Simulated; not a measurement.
Geometry relaxation of Al3Cl9 (part 1 of 2)

The run: geometry relaxation of Al3Cl9. Method and program: RKS PBE-D4/def2-SVP.

The geometry: GFN1-xTB start. Figures and captions count atoms from 1; the log counts them from 0 in places.

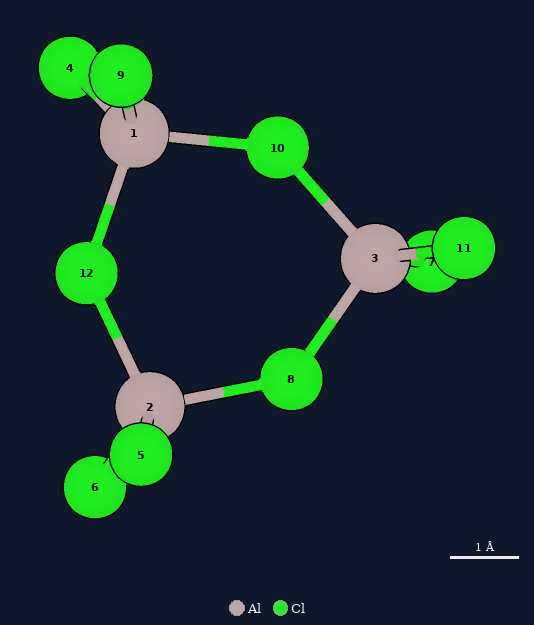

Fig. 1: The structure as given in the input (ball-and-stick view, seen at a tilt; atoms are numbered from 1 in the order of the input). Sticks mark near contacts.

**Input**
```yaml
crystal:
  periodic: [false, false, false]
  atoms:
    - {symbol: Al, position_ang: [0.681510, 1.586580, -1.606010]}
    - {symbol: Al, position_ang: [-0.672010, 0.710630, 2.144780]}
    - {symbol: Al, position_ang: [-0.047180, -2.299290, -0.552600]}
    - {symbol: Cl, position_ang: [-0.505670, 2.552830, -2.996860]}
    - {symbol: Cl, position_ang: [0.811180, 0.890270, 3.577590]}
    - {symbol: Cl, position_ang: [-2.587900, 1.194950, 2.754200]}
    - {symbol: Cl, position_ang: [-1.674360, -3.296950, -1.351810]}
    - {symbol: Cl, position_ang: [-0.661410, -1.338100, 1.334470]}
    - {symbol: Cl, position_ang: [2.691530, 2.077190, -1.632210]}
    - {symbol: Cl, position_ang: [0.460300, -0.593150, -1.851840]}
    - {symbol: Cl, position_ang: [1.648720, -3.437310, -0.222480]}
    - {symbol: Cl, position_ang: [-0.144720, 1.952350, 0.402760]}
basis:
  gaussian: {orbitals: def2-SVP}
hamiltonian: {xc: pbe, dispersion: d4}
scf: {lower_state_search: "off"}
output: {orbitals: {seedname: orbitals}}
relax: {f_tol: 0.03, max_steps: 70}
```

Launched with:
```bash
dft run in.yaml --threads 4 --pin off --events-out ev --progress --plain --max-ram 6963MiB
```

**The program's output**
```
Functional definition: PBE
  name "PBE"
  cite "Perdew, Burke & Ernzerhof, Phys. Rev. Lett. 77, 3865 (1996) doi:10.1103/PhysRevLett.77.3865"
  parent pbe
  parameter kappa = 0.804
  parameter beta = 0.06672455060314922
  exchange = pbe_x(kappa = kappa, mu = beta*pi^2/3)
  correlation = pbe_c(beta = beta)
these checks for a lower state are left out or cut short: stability, starts, cluster_reference, orbital_swaps, neighbouring_geometries, increment
2334 factors; their error is unknown
mean field evaluation 1: about -132411.5046 eV, gradient 3.1e1 eV
mean field evaluation 2: about -132408.8500 eV, gradient 4.4e1 eV
mean field evaluation 4: about -132414.1193 eV, gradient 8.0e-1 eV
mean field evaluation 8: about -132413.9683 eV, gradient 7.1e-2 eV
mean field evaluation 16: about -132413.9683 eV, gradient 2.1e-5 eV
mean field -132413.96828818 eV, -4866.1235811793 hartree, gradient 6.0e-6 eV, S^2 0.000000; 0 other end points of the search recorded, 0 dependent functions left out
the calculation of the forces begins
reference -132413.96834499 eV, -4866.1235832670 hartree; 96, 96 occupied and 120, 120 virtual orbitals, 2334 factors
relax step   1: F+E_penalty+E_count = -132414.80103200 eV  Δ(F+E_penalty+E_count) = +0.000e0 eV  max|allowed force component| = 8.266e-1 eV/Å  Δτ_max = 0.0000 Å  (15 SCF iters, accepted)
these checks for a lower state are left out or cut short: stability, starts, cluster_reference, orbital_swaps, neighbouring_geometries, increment
2334 factors; their error is unknown
mean field -132414.30259994 eV, -4866.1358669100 hartree, gradient 6.3e-7 eV, S^2 0.000000; 0 other end points of the search recorded, 0 dependent functions left out
the calculation of the forces begins
reference -132414.30265682 eV, -4866.1358690000 hartree; 96, 96 occupied and 120, 120 virtual orbitals, 2334 factors
relax step   2: F+E_penalty+E_count = -132415.11466082 eV  Δ(F+E_penalty+E_count) = -3.136e-1 eV  max|allowed force component| = 4.359e-1 eV/Å  Δτ_max = 0.1114 Å  (18 SCF iters, accepted)
these checks for a lower state are left out or cut short: stability, starts, cluster_reference, orbital_swaps, neighbouring_geometries, increment
2334 factors; their error is unknown
mean field evaluation 32: about -132414.3700 eV, gradient 1.5e-6 eV
mean field -132414.37002562 eV, -4866.1383447581 hartree, gradient 1.5e-6 eV, S^2 0.000000; 0 other end points of the search recorded, 0 dependent functions left out
the calculation of the forces begins
reference -132414.37008247 eV, -4866.1383468472 hartree; 96, 96 occupied and 120, 120 virtual orbitals, 2334 factors
relax step   3: F+E_penalty+E_count = -132415.17756186 eV  Δ(F+E_penalty+E_count) = -6.290e-2 eV  max|allowed force component| = 4.231e-1 eV/Å  Δτ_max = 0.2000 Å  (17 SCF iters, accepted)
these checks for a lower state are left out or cut short: stability, starts, cluster_reference, orbital_swaps, neighbouring_geometries, increment
2334 factors; their error is unknown
mean field -132414.45264978 eV, -4866.1413811399 hartree, gradient 2.0e-6 eV, S^2 0.000000; 0 other end points of the search recorded, 0 dependent functions left out
the calculation of the forces begins
reference -132414.45270659 eV, -4866.1413832274 hartree; 96, 96 occupied and 120, 120 virtual orbitals, 2334 factors
relax step   4: F+E_penalty+E_count = -132415.26246304 eV  Δ(F+E_penalty+E_count) = -8.490e-2 eV  max|allowed force component| = 3.486e-1 eV/Å  Δτ_max = 0.2000 Å  (23 SCF iters, accepted)
these checks for a lower state are left out or cut short: stability, starts, cluster_reference, orbital_swaps, neighbouring_geometries, increment
2334 factors; their error is unknown
mean field -132414.50542491 eV, -4866.1433205902 hartree, gradient 7.7e-7 eV, S^2 0.000000; 0 other end points of the search recorded, 0 dependent functions left out
the calculation of the forces begins
reference -132414.50548137 eV, -4866.1433226649 hartree; 96, 96 occupied and 120, 120 virtual orbitals, 2334 factors
relax step   5: F+E_penalty+E_count = -132415.32520290 eV  Δ(F+E_penalty+E_count) = -6.274e-2 eV  max|allowed force component| = 3.190e-1 eV/Å  Δτ_max = 0.1972 Å  (17 SCF iters, accepted)
these checks for a lower state are left out or cut short: stability, starts, cluster_reference, orbital_swaps, neighbouring_geometries, increment
2334 factors; their error is unknown
mean field -132414.57280176 eV, -4866.1457966435 hartree, gradient 7.8e-7 eV, S^2 0.000000; 0 other end points of the search recorded, 0 dependent functions left out
the calculation of the forces begins
reference -132414.57285825 eV, -4866.1457987197 hartree; 96, 96 occupied and 120, 120 virtual orbitals, 2334 factors
relax step   6: F+E_penalty+E_count = -132415.41203913 eV  Δ(F+E_penalty+E_count) = -8.684e-2 eV  max|allowed force component| = 2.653e-1 eV/Å  Δτ_max = 0.1955 Å  (17 SCF iters, accepted)
these checks for a lower state are left out or cut short: stability, starts, cluster_reference, orbital_swaps, neighbouring_geometries, increment
2334 factors; their error is unknown
mean field -132414.60588329 eV, -4866.1470123673 hartree, gradient 7.4e-7 eV, S^2 0.000000; 0 other end points of the search recorded, 0 dependent functions left out
the calculation of the forces begins
reference -132414.60593907 eV, -4866.1470144174 hartree; 96, 96 occupied and 120, 120 virtual orbitals, 2334 factors
relax step   7: F+E_penalty+E_count = -132415.48049175 eV  Δ(F+E_penalty+E_count) = -6.845e-2 eV  max|allowed force component| = 4.033e-1 eV/Å  Δτ_max = 0.1953 Å  (17 SCF iters, accepted)
these checks for a lower state are left out or cut short: stability, starts, cluster_reference, orbital_swaps, neighbouring_geometries, increment
2334 factors; their error is unknown
mean field evaluation 64: about -132414.6244 eV, gradient 2.5e-1 eV
mean field -132414.62490906 eV, -4866.1477115517 hartree, gradient 7.7e-7 eV, S^2 0.000000; 0 other end points of the search recorded, 0 dependent functions left out
the calculation of the forces begins
reference -132414.62496456 eV, -4866.1477135911 hartree; 96, 96 occupied and 120, 120 virtual orbitals, 2334 factors
relax step   8: F+E_penalty+E_count = -132415.52170857 eV  Δ(F+E_penalty+E_count) = -4.122e-2 eV  max|allowed force component| = 2.825e-1 eV/Å  Δτ_max = 0.1928 Å  (17 SCF iters, accepted)
these checks for a lower state are left out or cut short: stability, starts, cluster_reference, orbital_swaps, neighbouring_geometries, increment
2334 factors; their error is unknown
mean field -132414.64424930 eV, -4866.1484222924 hartree, gradient 2.4e-6 eV, S^2 0.000000; 0 other end points of the search recorded, 0 dependent functions left out
the calculation of the forces begins
reference -132414.64430450 eV, -4866.1484243207 hartree; 96, 96 occupied and 120, 120 virtual orbitals, 2334 factors
relax step   9: F+E_penalty+E_count = -132415.55120661 eV  Δ(F+E_penalty+E_count) = -2.950e-2 eV  max|allowed force component| = 1.738e-1 eV/Å  Δτ_max = 0.1531 Å  (16 SCF iters, accepted)
these checks for a lower state are left out or cut short: stability, starts, cluster_reference, orbital_swaps, neighbouring_geometries, increment
2334 factors; their error is unknown
mean field -132414.65095312 eV, -4866.1486686531 hartree, gradient 1.2e-6 eV, S^2 0.000000; 0 other end points of the search recorded, 0 dependent functions left out
the calculation of the forces begins
reference -132414.65100816 eV, -4866.1486706758 hartree; 96, 96 occupied and 120, 120 virtual orbitals, 2334 factors
relax step  10: F+E_penalty+E_count = -132415.55866979 eV  Δ(F+E_penalty+E_count) = -7.463e-3 eV  max|allowed force component| = 2.687e-2 eV/Å  Δτ_max = 0.0424 Å  (18 SCF iters, accepted)
```

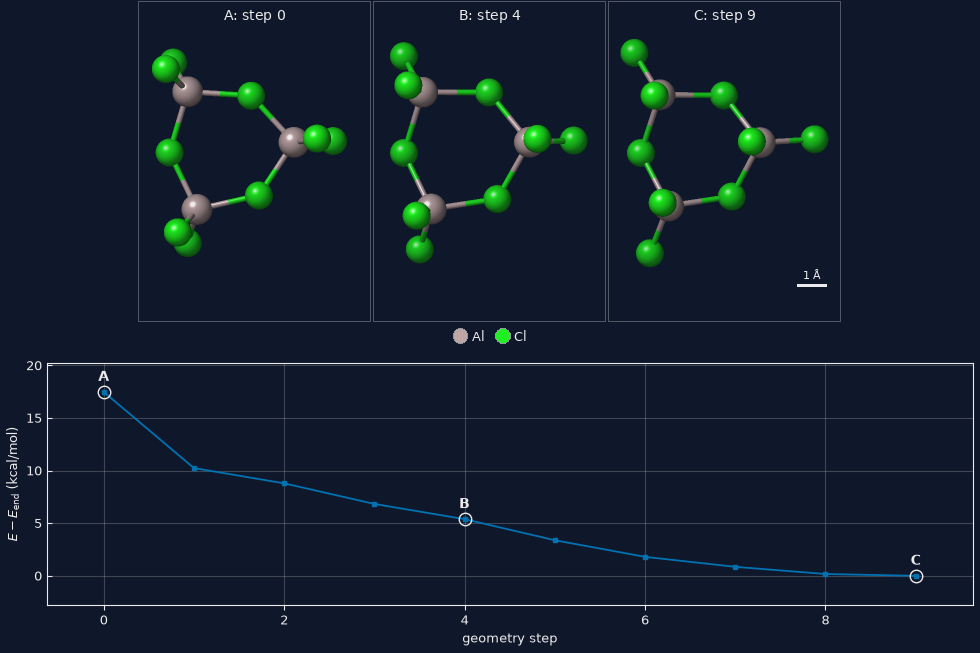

Fig. 2: Frames of the relaxation (ball-and-stick view, seen on its broad side) above the curves, on which the letters mark them (the first geometry is step 0 here and step 1 in the log).

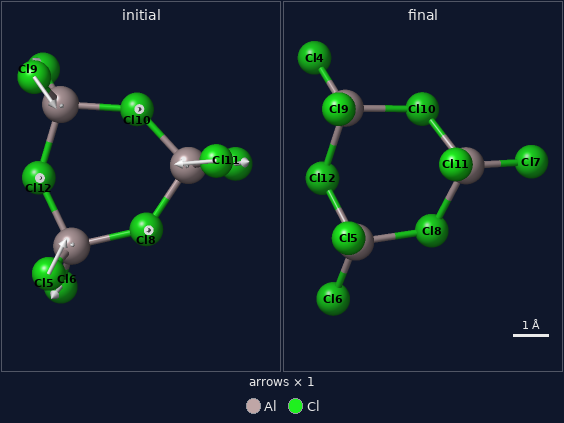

Fig. 3: Before (left) and after (right) the relaxation, at one scale (ball-and-stick view, seen on its broad side). The white arrows give the displacements, at true length. Over 9 geometry steps the energy falls by 17.5 kcal/mol. Largest force component: 0.83 eV/Å at the start, 0.027 eV/Å at the end. Cl11 moves most after the best rigid fit: 1.23 Å. Largest moves by element: Cl 1.23 Å, Al 0.13 Å. Distances before and after: Al3–Cl8 2.205 → 2.297 Å, Al1–Cl10 2.205 → 2.296 Å, Al1–Cl4 2.068 → 2.097 Å, Al1–Cl9 2.069 → 2.089 Å. Among the angles that change: Al2–Cl8–Al3 136.2° → 114.7°, Al1–Cl12–Al2 135.8° → 114.3°, Cl5–Al2–Cl6 116.1° → 123.9°. (Atoms are counted from 1 in the order of the input.)

```
Total energy: -132415.55872483 eV, -4866.1820286480 hartree
Atom 0 at     0.620501     1.501109    -1.526382 Å, force    -0.017966     0.003048    -0.010552 eV/Å
Atom 1 at    -0.651512     0.676916     2.022443 Å, force    -0.022647     0.005941    -0.003408 eV/Å
Atom 2 at    -0.062611    -2.168491    -0.528006 Å, force    -0.026873    -0.000663    -0.007061 eV/Å
Atom 3 at     0.104885     2.797229    -3.091745 Å, force     0.001670    -0.005595     0.005264 eV/Å
Atom 4 at     1.341520     0.474983     2.615319 Å, force     0.015610    -0.003732     0.004737 eV/Å
Atom 5 at    -2.191754     1.311439     3.295829 Å, force     0.006399    -0.003806    -0.003449 eV/Å
Atom 6 at    -1.142881    -3.795387    -1.291585 Å, force     0.007284     0.003923     0.003489 eV/Å
Atom 7 at    -1.417205    -1.281376     1.100964 Å, force     0.000263    -0.000322    -0.002770 eV/Å
Atom 8 at     2.566595     1.262014    -0.805146 Å, force     0.015989    -0.001516     0.004168 eV/Å
Atom 9 at    -0.267067    -0.530693    -2.124427 Å, force     0.000782     0.002189     0.000860 eV/Å
Atom 10 at     1.910065    -2.292775     0.148129 Å, force     0.016120     0.002311     0.006616 eV/Å
Atom 11 at    -0.810546     2.045031     0.184596 Å, force     0.003370    -0.001779     0.002106 eV/Å
Dipole moment:    -0.252392     0.024878    -0.085655 e Å
Checks for a lower state left out: stability, starts, cluster_reference, orbital_swaps, neighbouring_geometries, increment
```

The PBE-D4/def2-SVP relaxation behind this (12 atoms in its input) took 35 s (wall time) on 4 threads of Arm Neoverse V2. The host was shared, so the time is rough. The program was a development build.
